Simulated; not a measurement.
# H2S (triplet): trial inputs and their diagnosis at distance H1–H2 along a hydrogen transfer = 1.368 Å

2 inputs are run for H2S (triplet) as typed; the log has to tell whether the result can be used and what must change.

Method: the settings change from run to run; program: unnamed code, Gaussian basis.

3 further runs of the same task are left out: 3 that didn't finish.

**1. The geometry**

The geometry derives from fragments relaxed apart (PBE0/def2-TZVP) and kept rigid, so it is no stationary point. A hydrogen atom is moved between rigid fragments.

3 atoms, charge 0, spin multiplicity 3.

Atoms are counted from 1 here; the program's logs count them from 0.

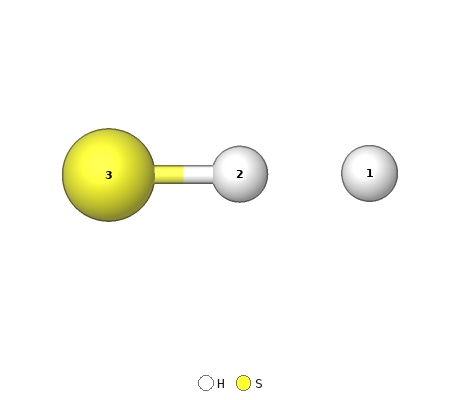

The structure; hydrogen white, sulfur yellow; atoms are numbered from 1 in the order of the file.

**2. Try 1**

The input, in.yaml:

```yaml
crystal:
  periodic: [false, false, false]
  atoms:
    - {symbol: H, position_ang: [0.000000, 0.000000, -1.372000]}
    - {symbol: H, position_ang: [0.000000, 0.000000, -0.004000]}
    - {symbol: S, position_ang: [0.000000, 0.000000, 1.376000]}
basis:
  gaussian: {orbitals: 6-31G}
magnetization: {spin_polarized: false, initial_magnetization: 2}
hamiltonian: {xc: hf}
scf: {lower_state_search: off}
scf: {max_iter: 3}
output: {orbitals: {seedname: orbitals}}
```

Started as:

```bash
$ dft run in.yaml --threads 1 --pin off --events-out ev --progress --plain --max-ram 2393MiB
```

What it wrote:

```text
Error: YAML parse error: error: line 12 column 1: duplicate mapping key: scf, set DuplicateKeyPolicy in Options if acceptable
  --> <input>:12:1
   |
10 | hamiltonian: {xc: hf}
11 | scf: {lower_state_search: off}
12 | scf: {max_iter: 3}
   | ^ duplicate mapping key: scf, set DuplicateKeyPolicy in Options if acceptable
13 | output: {orbitals: {seedname: orbitals}}
   |
```

It took 0.03 s on 1 thread of Arm Neoverse V1, shared host.

Diagnosis: The program refused the input before any cycle. It says: «line 12 column 1: duplicate mapping key: scf, set DuplicateKeyPolicy in Options if acceptable» A key or section stands twice in the input, which the reader refuses. Fix: keep one of the two, with both settings in it.

**3. Try 2**

The input, in.yaml:

```yaml
crystal:
  periodic: [false, false, false]
  atoms:
    - {symbol: H, position_ang: [0.000000, 0.000000, -1.372000]}
    - {symbol: H, position_ang: [0.000000, 0.000000, -0.004000]}
    - {symbol: S, position_ang: [0.000000, 0.000000, 1.376000]}
basis:
  gaussian: {orbitals: def2-SVP}
magnetization: {spin_polarized: true, initial_magnetization: 8}
correlation: {method: bccd_t, electrons: valence, diis_vectors: 1}
accuracy: high
output: {forces: true}
```

The command is unchanged.

What it wrote, cut to the lines that bear on the results:

```text
Functional definition: HF
  name "HF"
  cite "Fock, Z. Phys. 61, 126 (1930) doi:10.1007/BF01340294"
  parent pbe
[...]
447 factors; integrals over basis functions are off by at most 3.0e-9 eV
[...]
mean field -10795.42139583 eV, -396.7244188974 hartree, gradient 1.1e-8 eV, S^2 20.000002; 10 other end points of the search recorded, 0 dependent functions left out
determinant -10795.42139583 eV, -396.7244188974 hartree, with singles and doubles -10796.51599133 eV, -396.7646445399 hartree
determinant -10794.67545733 eV, -396.6970061630 hartree, with singles and doubles -10795.62311078 eV, -396.7318317850 hartree
determinant -10793.71520593 eV, -396.6617175749 hartree, with singles and doubles -10794.53853588 eV, -396.6919743926 hartree
5 core orbitals not correlated: weight in the atoms' cores, before any rotation towards them, 1.000 or more for the frozen orbitals, at most 0.000 for the correlated occupied ones
reference -10795.42139583 eV, -396.7244188974 hartree; 8, 0 occupied and 15, 23 virtual orbitals, 447 factors
second order -0.83686000 eV of doubles, -0.00000000 eV of singles
cycle   1  -1.09447083 eV  change    1.2e-4 eV  update   7.1e-4
[...]
cycle  17  -1.09437262 eV  change  -5.4e-10 eV  update  6.7e-10
perturbative correction -0.00532531 eV, -0.0001957016 hartree
[...]
Total energy: -10796.52109376 eV, -396.7648320508 hartree
Atom 0 at     0.000000     0.000000    -1.372000 Å, force    -0.000000    -0.000000    -5.452346 eV/Å
Atom 1 at     0.000000     0.000000    -0.004000 Å, force     0.000000     0.000000    -5.072638 eV/Å
Atom 2 at     0.000000     0.000000     1.376000 Å, force    -0.000000    -0.000000    10.524984 eV/Å
Dipole moment:    -0.000000    -0.000000     0.677480 e Å
```

Wall time 1.6 s (1 thread of Arm Neoverse V1, shared host).

**Diagnosis.** The run converged, which proves nothing about the input. Far too many unpaired electrons are asked for. Its energy belongs to the state of multiplicity 9, not to the triplet that was meant. Fix: set initial_magnetization to that of the wanted state.

**4. Summary**

```csv
try,level,ended,cause,time
1,HF/6-31G,refused,"a key or section stands twice in the input, which the reader refuses",0.03 s
2,BCCD(T) on UHF/def2-SVP,converged,far too many unpaired electrons are asked for,1.6 s
```

1 refused, 1 converged. The input that converges on a wrong geometry or spin is the dangerous one: no error points at it, so geometry and ⟨S²⟩ have to be checked.
